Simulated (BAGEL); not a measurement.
# SO2 (sulfur dioxide): a chain of runs

We compute a single-point energy (HF/cc-pVDZ), then a single-point energy (NEVPT2(2,2)/cc-pVDZ), then the energy (CASPT2(2,2)/cc-pVDZ) of SO2 (sulfur dioxide). 

The calculation is run with BAGEL 1.2.2.

**Experimental background.**

In its ground state SO$_2$ is a bent molecule with two equivalent, short S–O bonds of multiple-bond character, whose motions are a symmetric stretch $\nu_1$, a bend $\nu_2$ and an antisymmetric stretch $\nu_3$.

For the ground state, FTIR absorption of 1000 µL/L SO$_2$ in SF$_6$ at about atmospheric pressure has its characteristic peak at $1360$ cm$^{-1}$ [2]. The source calls this the symmetrical stretch [2], but the position is that of $\nu_3$; $\nu_1$ lies well below it. The monomer in its stable site in solid argon at 10 K has $\nu_3$ at $1355.0$ cm$^{-1}$ [3], and the small difference may come from the matrix.

Most of the values here are for the excited $\tilde{C}\,^1B_2$ state. Its 0–0 origin, from rotationally resolved UV spectra of earlier work, is $42573.450 \pm 0.004$ cm$^{-1}$ (uncertainties for this state are $2\sigma$) [1]. This origin includes the change in zero-point energy, which puts it roughly 700 cm$^{-1}$ below the difference between the potential minima. The same earlier work gives $\nu_2 = 377.483 \pm 0.004$ cm$^{-1}$, and a Coriolis-deperturbed fit based on earlier data gives $\nu_1 = 960.047 \pm 0.019$ cm$^{-1}$ [1].

IR-UV double resonance fluorescence in a supersonic jet places the $\nu_3$ fundamental at $212.576 \pm 0.006$ cm$^{-1}$ and the deperturbed levels $(0,0,3)$ and $(0,0,5)$ at $890.943 \pm 0.011$ and $1595.795 \pm 0.013$ cm$^{-1}$ [1]. The step from one to three quanta is thus 678 cm$^{-1}$, more than three times the fundamental, so no harmonic ladder describes this mode. Combination levels include $(0,1,1)$ at $582.196 \pm 0.010$ cm$^{-1}$, also deperturbed, and $(1,0,1)$ at $1261.311 \pm 0.007$ cm$^{-1}$ [1].

The effective rotational constants of the $\tilde{C}$ zero-point level, again from earlier work, are $A = 1.15050 \pm 0.00009$, $B = 0.34751 \pm 0.00005$ and $C = 0.26537 \pm 0.00004$ cm$^{-1}$ [1]. With one quantum of $\nu_3$ they become $1.1474 \pm 0.0016$, $0.3444 \pm 0.0005$ and $0.2614 \pm 0.0004$ cm$^{-1}$ [1].

In the absorption band between 190 and 220 nm, trace SO$_2$ in SF$_6$ has a peak at $205.79$ nm, located from the common zero of first-derivative spectra taken with an excimer lamp [4]. It is a single vibronic feature and not a vertical excitation energy.

Double ionisation of an effusive jet by $40.81$ eV photons, followed by electron and ion coincidences, yields O$_2^+$ + S$^+$ with an onset at about $35.3$ eV and peak intensity at about $36.2$ eV [5]. The channel arises from dication states in the region of $^3B_1$, $^1B_1$ and $^1B_2$, and its onset is well above the thermodynamic threshold for ground-state products [5].

Sources

[1] "Observation of b$_2$ symmetry vibrational levels of the SO$_2$ $\tilde{\mbox{C}}$ $^1$B$_2$ state: Vibrational level staggering, Coriolis interactions, and rotation-vibration constants" (2016, arXiv:1604.06817)
[2] "Electrochemical and Infrared Absorption Spectroscopy Detection of SF6 Decomposition Products" (2017, doi:10.3390/s17112627)
[3] "Structure and IR Spectroscopic Properties of HNCO Complexes with SO2 Isolated in Solid Argon" (2021, doi:10.3390/molecules26216441)
[4] "Application of Excimer Lamp in Quantitative Detection of SF6 Decomposition Component SO2" (2021, doi:10.3390/s21248165)
[5] "Abiotic molecular oxygen production -- ionic pathway from sulphur dioxide" (2021, arXiv:2108.12672)

The runs below aren't set against these values.

### 1 Starting point

The species is SO2 (3 atoms), meant as a singlet with charge 0. SMILES: `O=S=O`. The coordinates come from a PBE0-D4/def2-TZVP relaxation.

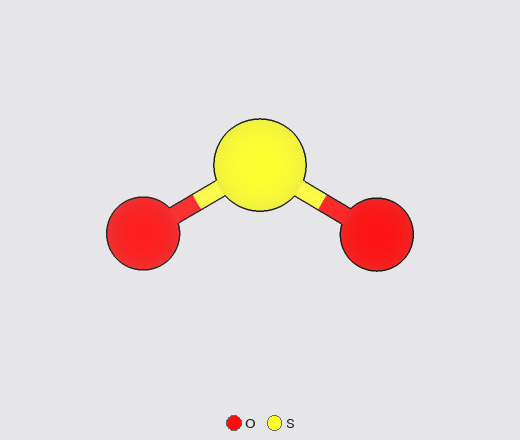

Viewed from a chosen angle; oxygen red, sulfur yellow.

### 2 A single-point energy at HF/cc-pVDZ (density fitting with svp-jkfit) (run 1)

job.json

```json
{ "bagel" : [

{
  "title" : "molecule",
  "basis" : "cc-pvdz.json",
  "df_basis" : "svp-jkfit",
  "geometry" : [
    { "atom" : "O", "xyz" : [    -1.84138693,     1.22057221,    -0.86834805 ] },
    { "atom" : "S", "xyz" : [     0.50931899,     0.67534843,     0.35298194 ] },
    { "atom" : "O", "xyz" : [     1.33206795,    -1.89592443,     0.51536611 ] }
  ]
},

{
  "title" : "hf"
},

{
  "title" : "print",
  "file" : "orbitals.molden",
  "orbitals" : true
}

]}
```

The basis set cc-pVDZ is read from a file made from the Basis Set Exchange's data (not shown).

Run with:

```console
$ BAGEL_NUM_THREADS=1 BAGEL job.json > job.out
```

Output:

```text
* using 1 threads per process

  ===============================================================
  ===============================================================

  *** Geometry ***

  { "atom" : "O", "xyz" : [     -1.841387,      1.220572,     -0.868348 ] },
  { "atom" : "S", "xyz" : [      0.509319,      0.675348,      0.352982 ] },
  { "atom" : "O", "xyz" : [      1.332068,     -1.895924,      0.515366 ] },

  Number of auxiliary basis functions:      282

  Since a DF basis is specified, we compute 2- and 3-index integrals:
    o Being stored without compression. Storage requirement is 0.005 GB

  Number of basis functions:       46
  Number of electrons      :       32

    * METHOD: MOLECULE                             0.04

  *** RHF ***

  === Nuclear Repulsion ===
   108.3938569921

      * DIIS with orbital gradients will be used.

  === RHF iteration (cc-pvdz.json) ===
      0       -546.90433720          0.03425216           0.01
      1       -547.01020344          0.02789298           0.01
      2       -547.17808887          0.00136568           0.01
      3       -547.17899969          0.00044520           0.01
      4       -547.17910117          0.00012654           0.01
      5       -547.17911188          0.00002730           0.01
      6       -547.17911234          0.00000479           0.01
      7       -547.17911235          0.00000118           0.01
      8       -547.17911235          0.00000048           0.01
      9       -547.17911235          0.00000026           0.01
     10       -547.17911235          0.00000007           0.01
     11       -547.17911235          0.00000002           0.01
     12       -547.17911235          0.00000001           0.01
     13       -547.17911235          0.00000001           0.01
    * SCF iteration converged.

    * Permanent dipole moment:
           (   -0.488083,    -0.647190,    -0.338264) a.u.

    * METHOD: HF                                   0.12

    * METHOD: PRINT                                0.00

  ===============================================================
```

Wall time 0.34 s (1 thread of AMD EPYC 9R45 (Zen 5), shared host); peak memory 0.15 GiB.

### 3 The energy at NEVPT2(2,2)/cc-pVDZ (density fitting with svp-jkfit) (run 2)

job.json

```json
{ "bagel": [

{
  "title": "molecule",
  "basis": "cc-pvdz.json",
  "df_basis": "svp-jkfit",
  "angstrom": false,
  "geometry": [
    { "atom": "O", "xyz": [    -1.84138693,     1.22057221,    -0.86834805 ] },
    { "atom": "S", "xyz": [     0.50931899,     0.67534843,     0.35298194 ] },
    { "atom": "O", "xyz": [     1.33206795,    -1.89592443,     0.51536611 ] }
  ]
},

{ "title": "hf" },

{ "title": "casscf", "nstate": 1, "nact": 2, "nclosed": 15, "active": [8, 19], "maxiter": 200, "natocc": true },

{ "title": "nevpt2", "nstate": 1, "nact": 2, "nclosed": 15, "active": [8, 19], "maxiter": 200, "natocc": true, "ncore": 7 },

{ "title": "print", "file": "orbitals.molden", "orbitals": true }

]}
```

The basis set cc-pVDZ is read from a file made from the Basis Set Exchange's data (not shown).

Run with:

```console
$ BAGEL_NUM_THREADS=1 BAGEL job.json > job.out
```

Output:

```text
* using 1 threads per process

  ===============================================================
  ===============================================================

  *** Geometry ***

  { "atom" : "O", "xyz" : [     -1.841387,      1.220572,     -0.868348 ] },
  { "atom" : "S", "xyz" : [      0.509319,      0.675348,      0.352982 ] },
  { "atom" : "O", "xyz" : [      1.332068,     -1.895924,      0.515366 ] },

  Number of auxiliary basis functions:      282

  Since a DF basis is specified, we compute 2- and 3-index integrals:
    o Being stored without compression. Storage requirement is 0.005 GB

  Number of basis functions:       46
  Number of electrons      :       32

    * METHOD: MOLECULE                             0.07

  *** RHF ***

[... 11 lines left out ...]
    * SCF iteration converged.
[... 1 line left out ...]
    * Permanent dipole moment:
[... 27 lines left out ...]
    * Second-order optimization converged. *
[... 1 line left out ...]
     guess   0:   closed 1.                   open ..

  === FCI iteration ===

      0  0      -547.17903767     5.23e-02      0.00
      1  0      -547.18732982     5.05e-10      0.00
      2  0 *    -547.18732982     1.57e-15      0.00

     * ci vector, state   0, <S^2> = 0.0000
       2.     0.9968748620
       .2    -0.0789968960

    * METHOD: CASSCF                               0.58

    * freezing 7 orbitals

  === DF-NEVPT2 calculation ===

    * 3-index integral transformation done
    * assembly done

      NEVPT2 correlation energy:   -0.5006798171      0.02

          (+0)     -0.3985696555
          (+0)'    -0.0155449487
          (+1)     -0.0391316249
          (+1)'    -0.0000000000
          (+2)     -0.0021814419
          (-1)     -0.0344387478
          (-1)'     0.0000000000
          (-2)     -0.0108133983

      NEVPT2 total energy:       -547.6880096382

    * METHOD: NEVPT2                               0.03

    * METHOD: PRINT                                0.00

  ===============================================================
```

It took 1.1 s on 1 thread of AMD EPYC 9R45 (Zen 5), shared host; peak memory 0.15 GiB.

### 4 A single-point energy at CASPT2(2,2)/cc-pVDZ (density fitting with svp-jkfit) (run 3)

input.json

```json
{ "bagel" : [

{
  "title" : "molecule",
  "basis" : "cc-pvdz.json",
  "df_basis" : "svp-jkfit",
  "angstrom" : "false",
  "geometry" : [
    { "atom" : "O", "xyz" : [    -1.84138693,     1.22057221,    -0.86834805 ] },
    { "atom" : "S", "xyz" : [     0.50931899,     0.67534843,     0.35298194 ] },
    { "atom" : "O", "xyz" : [     1.33206795,    -1.89592443,     0.51536611 ] }
  ]
},

{
  "title" : "hf"
},

{
  "title" : "casscf",
  "nstate" : 1,
  "nact" : 2,
  "nclosed" : 15,
  "active" : [8, 19],
  "maxiter" : 200,
  "natocc" : "true"
},

{
  "title" : "print",
  "file" : "orbitals.molden",
  "orbitals" : "true"
},

{
  "title" : "smith",
  "method" : "caspt2",
  "ms" : "true",
  "xms" : "true",
  "sssr" : "true",
  "shift" : 0.2,
  "shift_imag" : "true",
  "ncore" : 7
}

]}
```

The basis set cc-pVDZ is read from a file made from the Basis Set Exchange's data (not shown).

Run with:

```console
$ BAGEL_NUM_THREADS=1 BAGEL input.json > input.out
```

Output:

```text
* using 1 threads per process

  ===============================================================
  ===============================================================

  *** Geometry ***

  { "atom" : "O", "xyz" : [     -1.841387,      1.220572,     -0.868348 ] },
  { "atom" : "S", "xyz" : [      0.509319,      0.675348,      0.352982 ] },
  { "atom" : "O", "xyz" : [      1.332068,     -1.895924,      0.515366 ] },

  Number of auxiliary basis functions:      282

  Since a DF basis is specified, we compute 2- and 3-index integrals:
    o Being stored without compression. Storage requirement is 0.005 GB

  Number of basis functions:       46
  Number of electrons      :       32

    * METHOD: MOLECULE                             0.04

  *** RHF ***

[... 11 lines left out ...]
    * SCF iteration converged.
[... 1 line left out ...]
    * Permanent dipole moment:
[... 27 lines left out ...]
    * Second-order optimization converged. *
[... 9 lines left out ...]
     * ci vector, state   0, <S^2> = 0.0000
[... 16 lines left out ...]
    * Zeroth order energy : state  0       -1.2272885527
[... 4 lines left out ...]
       #      aibj      arbs      arbi      airj      risj      airs      arst      rist         Etot      error   time
[... 2 lines left out ...]
       0  -0.39854  -0.01336  -0.03508  -0.04115  -0.00276  -0.01402  -0.00000  -0.00000   -0.5049277  0.0033483   0.01
       1  -0.39893  -0.01361  -0.03536  -0.04183  -0.00287  -0.01436  -0.00000  -0.00000   -0.5069605  0.0005428   0.01
       2  -0.39894  -0.01361  -0.03535  -0.04187  -0.00288  -0.01439  -0.00000  -0.00000   -0.5070286  0.0001005   0.01
       3  -0.39894  -0.01361  -0.03535  -0.04187  -0.00288  -0.01439  -0.00000  -0.00000   -0.5070303  0.0000187   0.01
       4  -0.39894  -0.01361  -0.03535  -0.04187  -0.00288  -0.01439  -0.00000  -0.00000   -0.5070303  0.0000038   0.01
       5  -0.39894  -0.01361  -0.03535  -0.04187  -0.00288  -0.01439  -0.00000  -0.00000   -0.5070303  0.0000007   0.01

      ------------------------------------------------------------------------------------------------------------------

    * CASPT2 energy : state  0     -547.6970706065
        w/o shift correction       -547.6943601496
        reference weight              0.8584342625

    * METHOD: SMITH                                0.06

  ===============================================================
```

Run time: 0.98 s. Hardware: 1 thread of AMD EPYC 9R45 (Zen 5), shared host; peak memory 0.15 GiB.

### 5 Results

| quantity | value |
| --- | --- |
| run 1, HF/cc-pVDZ: total energy | -547.17911 Eh |
| run 1, HF/cc-pVDZ: dipole moment | 2.23 D |
| run 1, HF/cc-pVDZ: HOMO energy | -13.13 eV |
| run 1, HF/cc-pVDZ: LUMO energy | 0.67 eV |
| run 1, HF/cc-pVDZ: HOMO–LUMO gap | 13.79 eV |
| run 2, NEVPT2(2,2)/cc-pVDZ: total energy | -547.68801 Eh |
| run 3, CASPT2(2,2)/cc-pVDZ: total energy | -547.69707 Eh |
